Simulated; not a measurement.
# The interstitial Mn_i (tetrahedral) in Si (Fd-3m) at charge 0, part 2 of 2

Wanted: the geometry of Mn_i (tetrahedral) at charge 0 in Si (Fd-3m), and the states that it brings. We take a cell of 64 host atoms with 1 Mn put in.

Plane-wave PAW DFT, r2SCAN+U (3 eV); relaxation and single points of a defect supercell.

So far: Set-up; Relaxation, r2SCAN+U (3 eV).

### 2. Relaxation, r2SCAN+U (3 eV) (continued)

Level of this step: plane-wave PAW DFT, r2SCAN+U; relaxation of all atoms of a defect supercell.

Step by step:

```csv
step,energy less that of the first step (eV),largest force component (eV/Å)
1,0.0000,1.1601
2,-1.2434,0.4113
3,-1.1767,0.4325
4,-1.3309,0.0380
5,-1.3329,0.0352
6,-1.3293,0.1678
7,-1.3378,0.0393
8,-1.2961,0.2963
9,-1.3395,0.0221
10,-1.3399,0.0186
11,-1.3400,0.0040
12,-1.3400,0.0040
```

Relaxation steps 3, 6, 8 were tried and not accepted.

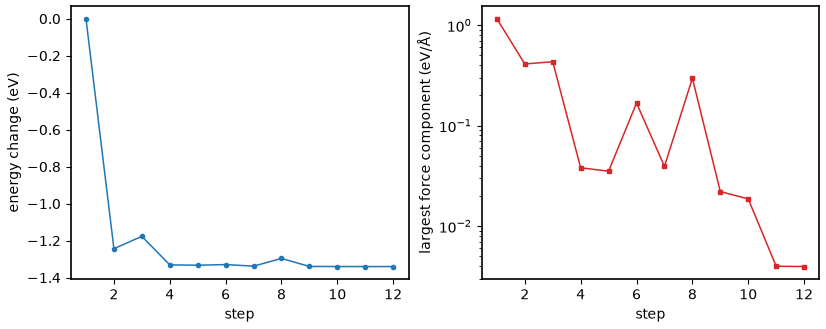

Energy and largest force along the relaxation.

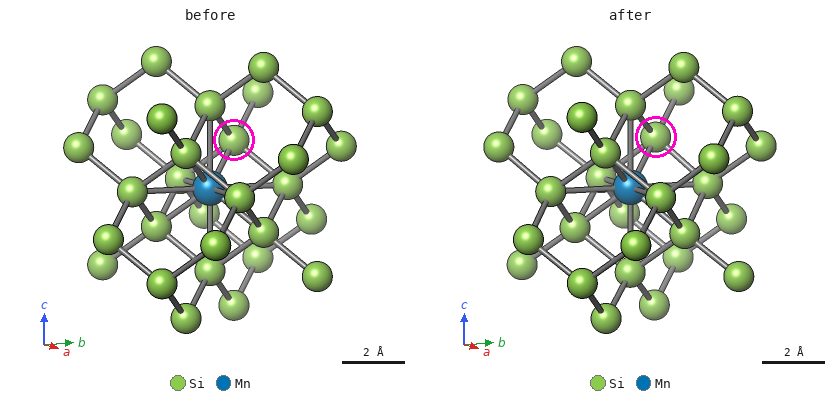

Before and after: the atoms that start within 5 Å of the centre. Si31, which moves most, is ringed if it is among them.

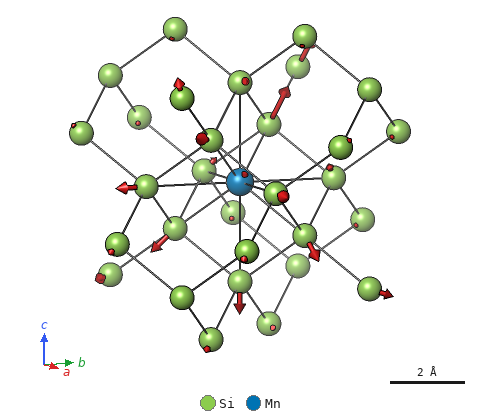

Displacements in the relaxation from the typed sites near the centre, exaggerated, the mean shift taken out; the longest in the cell stands for 0.14 Å.

The atoms that moved most (Å, from the sites as typed, ahead of the random displacement, the mean shift of all atoms taken out):

```csv
atom,dx,dy,dz,length
Si31,-0.081,0.082,0.082,0.142
Si20,-0.061,0.061,0.061,0.106
Si16,-0.012,-0.051,-0.051,0.073
Si61,0.051,0.012,-0.051,0.073
Si46,0.050,-0.050,0.013,0.072
Si42,0.001,-0.069,-0.001,0.069
Si59,0.069,-0.001,-0.001,0.069
Si57,0.001,-0.001,-0.069,0.069
```

The largest force component ends at 0.0040 eV/Å, within the tolerance of 0.01 eV/Å. The energy fell by 1.34 eV, counted from the randomly displaced start.

Neighbours of Mn65 at the end:

```csv
atom,distance (Å)
Si46,2.430
Si16,2.431
Si61,2.431
Si31,2.478
Si27,2.708
Si49,2.709
Si58,2.709
Si42,2.803
Si57,2.803
Si59,2.804
```

### 3. Single point

The relaxed structure is kept and the sampling changed to a 2×2×2 shifted mesh. This run also reports how far each state near the gap is spread, and the spin density at the nuclei.

The sampling is now a 2×2×2 shifted mesh.

The input, q0_M3.point/input.yaml:

```yaml
crystal:
  checkpoint: "../q0_M3.relax_smeared.run"
  host: checkpoint
basis:
  ecutwfc: 500
  xc_grid: 2
hamiltonian:
  xc: r2scan
  hubbard: { sites: [{ species: Mn, l: d, u_eff: 3.0 }] }
kpoints:
  mp_grid: { grid: [2, 2, 2], shift: [0.5, 0.5, 0.5] }
magnetization:
  spin_polarized: true
  initial_magnetization: 3
  spin_locking: { lock_magnetization: hard }
scf:
  occupations: { method: fermi_dirac, width: 0.01 }
  max_iter: 80
output:
  forces: true
  eigenvalues: true
  charged_corrections:
    epsilon: 13.32
    static_epsilon: 13.32
    defect_position: [0.5, 0.5, 0.750332]
  eigenstates: { localisation: true }
  populations: true
  efg: {}
  band_densities: [{ bands: [v1, v1] }, { bands: [c1, c1] }]
  write_density: true
  write_potential: true
  volumetric_format: npy
checkpoint:
  read: "../q0_M3.relax_smeared.run"
  write: "../q0_M3.point.run"
  compress: false
  write_wavefunctions: false
  write_every: 100000
```

Run with:

```
> dft run input.yaml --threads 4 --pin off --max-ram 8478MiB --backend cpu --events-out ev --progress --plain --runs-dir out
```

Numbers of over 12 decimals in the logs are rounded to 6 here.

What it wrote:

```text
[...]
crystal.checkpoint: the structure is that of <dir>, a `relax` run, at its step 12: its result, under r2scan at a charge of 0 e; 65 atoms read, 1 with a starting moment; crystal.structure_sha256 for this input is
[...]
Crystal: 65 atoms, lattice volume = 1290.932 Å³
Basis set: ecut = 500 eV, 32795 PW (Γ), exchange–correlation on 160×160×160 points (8 copies of the dense FFT grid, shifted against one another)
Bands: 202, of which v1, the nominal top of the filled ones, is band 136 counted from 1 (135 counted from 0)
Symmetry: 1 space group operations
[...]
k-points: 4 of 8 (time reversal used)
[...]
Stability of the state it starts from, as read at its close in the collinear treatment: not read, because the mixer in use, unlike msr1, does not test its closes by its own steps (another_mixer); its run was given moments
Starting moments: Σ|m| = 3 μB on 1 of 65 sites; this step starts from the density that it was given
[...]
SCF iter   1: F=—  HF=-44800.926027 eV  |F-HF|=—  |Δ(HF+E_count)|=         —  Δρ=2.16e-3 (↑1.35e-3 ↓2.16e-3)  dr2=2.26e-1  dr2_τ=6.19e-4  dr2_m=6.42e-3  M=3.000 μB ∫|m|=5.475 μB  β_m=1.20  ethr=8.66e-5  ⟨swp⟩=10.0  Hψ=12558  notcnv=0  defer=7
[...]
spin=Collinear: Resta preconditioning applied to the charge; magnetization (m = ρ↑ − ρ↓) channel mixes plain (no charge-response kernel on spin).
SCF iter   2: F=—  HF=-44800.913412 eV  |F-HF|=—  |Δ(HF+E_count)|=   1.26e-2  Δρ=1.06e-3 (↑1.04e-3 ↓1.06e-3)  dr2=6.70e-2  dr2_τ=9.39e-5  dr2_m=6.47e-4  M=3.000 μB ∫|m|=5.417 μB  β_m=1.20  ethr=8.33e-5  ⟨swp⟩=4.5  Hψ=3489  notcnv=0  defer=169  κ⁻¹=1.0e0(r=1)
[...]
SCF iter  13: F=-44800.912793 eV  HF=-44800.912793 eV  |F-HF|=3.72e-8  |Δ(HF+E_count)|=   3.30e-8  Δρ=1.74e-6 (↑1.23e-6 ↓1.74e-6)  dr2=6.26e-8  dr2_τ=2.87e-10  dr2_m=4.01e-9  M=3.000 μB ∫|m|=5.251 μB  ethr=3.69e-11  ⟨swp⟩=18.6  Hψ=13999  notcnv=0
SCF 1 converged in 13 iterations: F = -44800.912793 eV  dr2 = 6.26e-8
[...]
this state was not tested for a lower state beside it, because the mixer in use, unlike msr1, does not test its closes by its own steps (another_mixer; see scf.mixing.algorithm and scf.lower_state_search)
SCF converged after 13 iterations
Magnetization: 3.0000 μB (137.0000 up, 134.0000 down)
Absolute magnetization: 5.2578 μB (∫|ρ↑−ρ↓|, with the PAW one-centre terms)
[...]
Per-site moments (μB) at R_I (Å): [(0.000338308, 0.971556), (-5.571402046528107e-5, 0.972034), (0.000331246, 0.971573), [... 62 left out ...]
Free energy (F): -44800.912793 eV
[...]
Internal energy: -44800.912792 eV  (E = F + TS)
E sigma→0 (E₀):  -44800.912793 eV
Entropy (-TS):   -0.000000 eV (-0.000 meV/atom)
Fermi energy:    7.105547 (↑ 6.635824, ↓ 7.106040) eV
[...]
--- Forces (eV/Å), atoms counted from 1 ---
  atom   1  Si     0.02773725    -0.02829916     0.00061906
  atom   2  Si     0.01408198     0.04494614    -0.01435359
  [... 13 atoms left out ...]
  atom  16  Si     0.01239639     0.01219262     0.01044533
  [... 10 atoms left out ...]
  atom  27  Si     0.02802441    -0.02386145    -0.02210265
  [... 3 atoms left out ...]
  atom  31  Si    -0.07230167     0.07010759     0.07207545
  [... 14 atoms left out ...]
  atom  46  Si    -0.00934379     0.00855104    -0.01250720
  [... 2 atoms left out ...]
  atom  49  Si     0.02209580    -0.01939541    -0.03152392
  [... 7 atoms left out ...]
  atom  57  Si     0.01177849    -0.01368935     0.12060099
  atom  58  Si     0.02461001    -0.03044797    -0.02072890
  atom  59  Si    -0.12189314    -0.01195719    -0.01075859
  [... 1 atom left out ...]
  atom  61  Si    -0.01258795    -0.01169995     0.01128413
  [... 3 atoms left out ...]
  atom  65  Mn     0.03911308    -0.03700322    -0.04149840
  max |Σ_I F_I| component: 6.82e-3 eV/Å
--- PAW observables at the nuclei: V_zz in 10²¹ V/m², potentials from the cell's mean, atoms counted from 1 ---
  [... 30 lines on atoms farther from the defect left out ...]
  atom  16  Si V_zz =    -2.766955   η = 0.2260   by run symmetry: allowed
            electrostatic potential = -1357.879918 V   contact ρ = 12788.915314 e/Å³   contact ρ_s (e/Å³): all electrons -0.515107, valence -0.508072
  [... 20 lines on atoms farther from the defect left out ...]
  atom  27  Si V_zz =    -0.800509   η = 0.0831   by run symmetry: allowed
[...]
atom  31  Si V_zz =    -2.339321   η = 0.0035   by run symmetry: allowed
[...]
atom  46  Si V_zz =    -2.769026   η = 0.2225   by run symmetry: allowed
[...]
atom  49  Si V_zz =    -0.806217   η = 0.0975   by run symmetry: allowed
[...]
atom  57  Si V_zz =    +1.086403   η = 0.6933   by run symmetry: allowed
[...]
atom  58  Si V_zz =    -0.803676   η = 0.0893   by run symmetry: allowed
[...]
atom  59  Si V_zz =    +1.089885   η = 0.6897   by run symmetry: allowed
[...]
atom  61  Si V_zz =    -2.764048   η = 0.2262   by run symmetry: allowed
[...]
atom  65  Mn V_zz =    +2.579720   η = 0.0215   by run symmetry: allowed
[...]
--- Band table (eV; the first three rows and the last of 8) ---
[...]
[... further k-points left out ...]
Occupation matrices written to <dir>
--- Löwdin populations: 65 sites ---
  site symbol       q [e]    m [muB]
     0     Si      3.9613    -0.0016
     1     Si      3.9615    -0.0023
  [... 13 atoms left out ...]
    15     Si      4.0284     0.0239
  [... 10 atoms left out ...]
    26     Si      4.0146    -0.0366
  [... 3 atoms left out ...]
    30     Si      3.9982     0.0324
  [... 14 atoms left out ...]
    45     Si      4.0284     0.0240
  [... 2 atoms left out ...]
    48     Si      4.0147    -0.0369
  [... 7 atoms left out ...]
    56     Si      4.0249    -0.0758
    57     Si      4.0146    -0.0367
    58     Si      4.0250    -0.0761
  [... 1 atom left out ...]
    60     Si      4.0284     0.0238
  [... 3 atoms left out ...]
    64     Mn     14.2211     3.7272
  spilling = 0.010354 (of n_electrons = 271.000000)
--- Band densities, each state counted as filled ---
  window                                       electrons  max residual (eV)  cut levels
  bands: [v1, v1]                    1.000000 + 1.000000             3.0e-4           2
  bands: [c1, c1]                    1.000000 + 1.000000             3.0e-4           2
```

It took 6.6 min on 4 threads of Arm Neoverse V2, shared host; peak memory 7.4 GiB; 23 min of CPU time.

Under r2SCAN+U (3 eV) at a 2×2×2 shifted mesh the largest force component on this structure is 0.12 eV/Å, so it isn't at rest in these settings.

States next to the filling edge at the first k-point, on the run's own zero (eigenstates.tsv). The participation number counts the atoms that a state is spread over, of 65; bands count from 0.

```csv
spin,band,energy (eV),occupation,participation,largest share on,share
down,128,5.367,1.00,55.0,Si56,0.03
down,129,5.448,1.00,55.3,Si33,0.02
down,130,5.882,1.00,62.4,Mn65,0.03
down,131,5.907,1.00,64.0,Si52,0.02
down,132,6.876,1.00,10.2,Mn65,0.29
down,133,6.943,1.00,13.7,Mn65,0.24
down,134,7.283,0.00,59.0,Mn65,0.04
down,135,7.483,0.00,39.0,Mn65,0.11
down,136,7.519,0.00,46.5,Mn65,0.08
down,137,7.666,0.00,53.7,Mn65,0.06
down,138,7.873,0.00,52.7,Mn65,0.07
up,131,5.228,1.00,55.4,Mn65,0.05
up,132,5.447,1.00,55.1,Si20,0.02
up,133,5.602,1.00,43.2,Mn65,0.07
up,134,5.607,1.00,42.3,Mn65,0.07
up,135,5.990,1.00,64.4,Si31,0.02
up,136,6.000,1.00,64.4,Si46,0.02
up,137,7.269,0.00,55.1,Mn65,0.06
up,138,7.397,0.00,64.4,Si20,0.02
up,139,7.408,0.00,64.3,Si1,0.02
up,140,7.752,0.00,60.9,Mn65,0.03
up,141,7.851,0.00,64.5,Si16,0.02
```

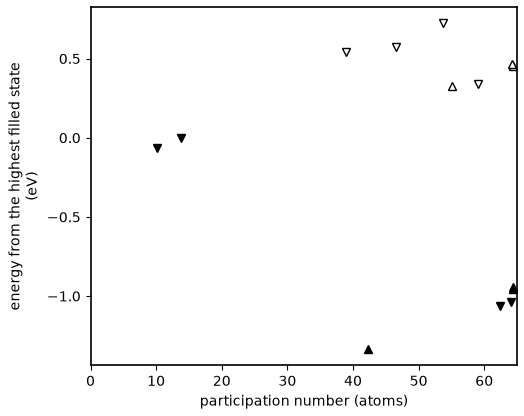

States next to the filling edge at the first k-point: energy against spread. Filled marks are occupied, open marks empty; triangles up and down are the spins.

Under r2SCAN+U (3 eV) at the first k-point of a 2×2×2 shifted mesh, the highest filled state is spin down, spread over 14 of 65 atoms, and the lowest empty one, 0.33 eV above it, is spin up, spread over 55 of 65 atoms.

Valence electrons by atom (Löwdin), nearest atoms first, with the excess over far atoms of the same element, which can also hold differences between inequivalent host sites (the log counts sites from 0):

```csv
atom,distance from the centre (Å),electrons,excess
Mn65,0.02,14.221,-
Si61,2.42,4.028,0.067
Si46,2.42,4.028,0.067
Si16,2.42,4.028,0.067
Si31,2.50,3.998,0.036
Si58,2.72,4.015,0.053
Si27,2.72,4.015,0.053
Si49,2.72,4.015,0.053
```

The largest moments in the atoms' spheres: Mn65 3.48, Si42 -0.02, Si59 -0.02, Si57 -0.02, Si31 0.01, Si49 -0.01 μB.

Contact couplings A = (2/3) μ0 ge μB gN μN ρs / (2S h), for each element's most abundant magnetic isotope:

```csv
atom,isotope,distance from the centre (Å),contact spin density (e/Å³),A (MHz)
Mn65,55Mn,0.02,-1.92,-105.1
Si16,29Si,2.42,-0.515,22.6
Si46,29Si,2.42,-0.514,22.6
Si61,29Si,2.42,-0.514,22.6
Si24,29Si,5.96,-0.195,8.5
Si21,29Si,5.96,-0.194,8.5
Si30,29Si,5.96,-0.193,8.5
Si20,29Si,4.82,0.163,-7.1
Si29,29Si,4.51,-0.136,6.0
Si8,29Si,4.51,-0.135,5.9
```

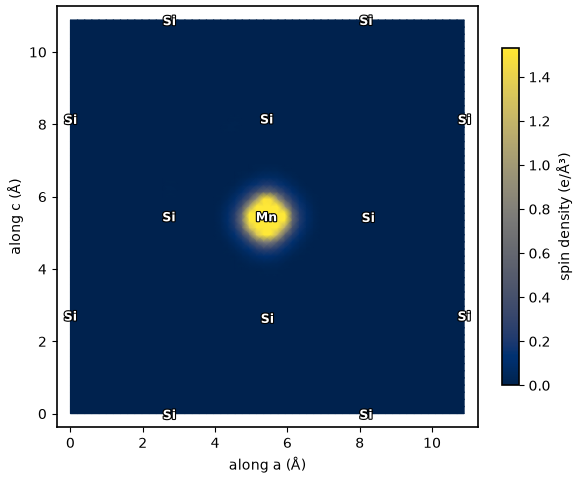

Spin density in the ac plane at fractional y = 0.500, through the centre, with atoms of Si and Mn within 0.45 Å of it.

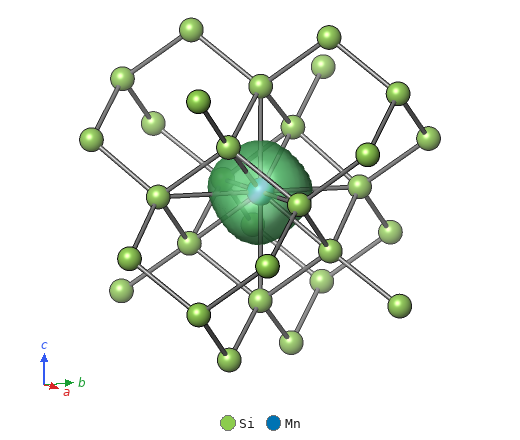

Surface of spin density = 0.026 e/Å³, which holds about 70 % of the integral of its size. Atoms within 5.5 Å of the centre are drawn.

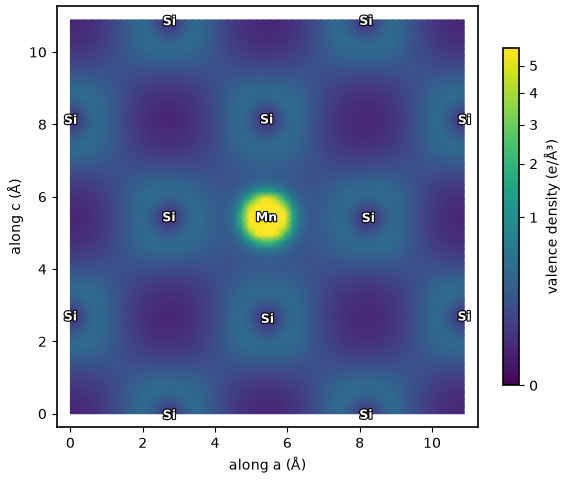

Valence density in the ac plane at fractional y = 0.500, through the centre, with atoms of Si and Mn within 0.45 Å of it. It is the smooth field of the valence electrons, not physical close to the nuclei. The colour scale is stretched toward low values.

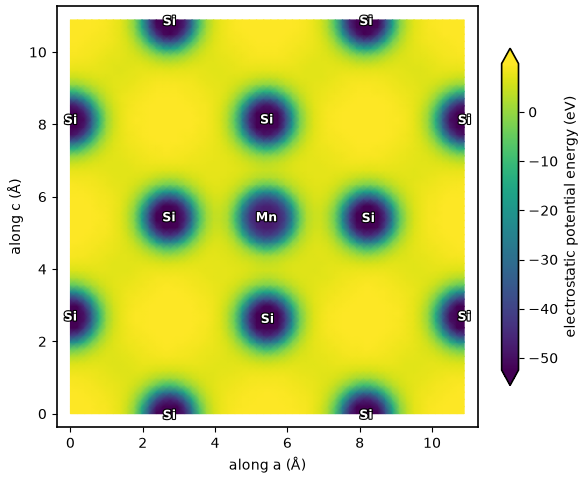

Electrostatic potential energy in the ac plane at fractional y = 0.500, through the centre, with atoms of Si and Mn within 0.45 Å of it. With pseudopotentials it is smooth inside the atoms' cores, unlike the true potential.

From the caveats of place-levels on the r2SCAN+U (3 eV) run of this state at a 2×2×2 shifted mesh, each cut to its opening words:

- charge 0 (3 μB): flagged: stability check not made

### 4. Outcome

```
charge                                                                 : 0
total moment                                                           : 3.00 μB, locked in the input
energy gained in the first finished relaxation of this state as set up : 1.34 eV, from the start as set up
largest displacement from the places given at the start                : 0.14 Å
neighbours of Mn65                                                     : Si 2.43, Si 2.43, Si 2.43, Si 2.48, Si 2.71, Si 2.71, Si 2.71 Å
highest filled state at the first k-point                              : spin down, spread over 14 of 65 atoms
lowest empty state at the first k-point                                : 0.33 eV above it, spin up, spread over 55 of 65 atoms
largest moment in an atom's sphere                                     : 3.48 μB on Mn65
largest contact hyperfine coupling                                     : -105 MHz (55Mn, Mn65)
```

What this shows: At charge 0 the cell relaxes by 1.34 eV from its start (a figure that depends in part on that start) in its first finished relaxation; after the last one (r2SCAN+U (3 eV)) atoms stand up to 0.14 Å from the places given at the start; at the first k-point the highest filled state is spread over 14 of 65 atoms and the lowest empty one lies 0.33 eV above it. place-levels (r2SCAN+U) holds charge 0 at 3 μB, and puts (+1/0) at 0.78 eV above the valence top, with a gap of 0.77 eV. The energy fell by 1.340 eV from the randomly displaced start; against the sites as typed, Si31 ends farthest off, by 0.14 Å, once the mean shift is taken out. Limits: the impurity's levels and spin depend on the U chosen (Mn d 3.0 eV); force components of up to 0.12 eV/Å remain in a run at the final settings.

[Logs are printed without paths, hosts, clocks, repeated set-up lines and the standing remarks that a program may print on its own settings, such as how far it seeks lower states.]

[Hosts, paths, dates, database ids (printed as entryN), source tags and the programs' standing remarks are cut or masked in the printed files.]

[A defect's name tells the site on which it was built; relaxed atoms can leave that site.]

[For some hosts the program warned that the k-mesh of the response run may be too coarse for force constants and the static dielectric constant; such warnings are not shown here.]
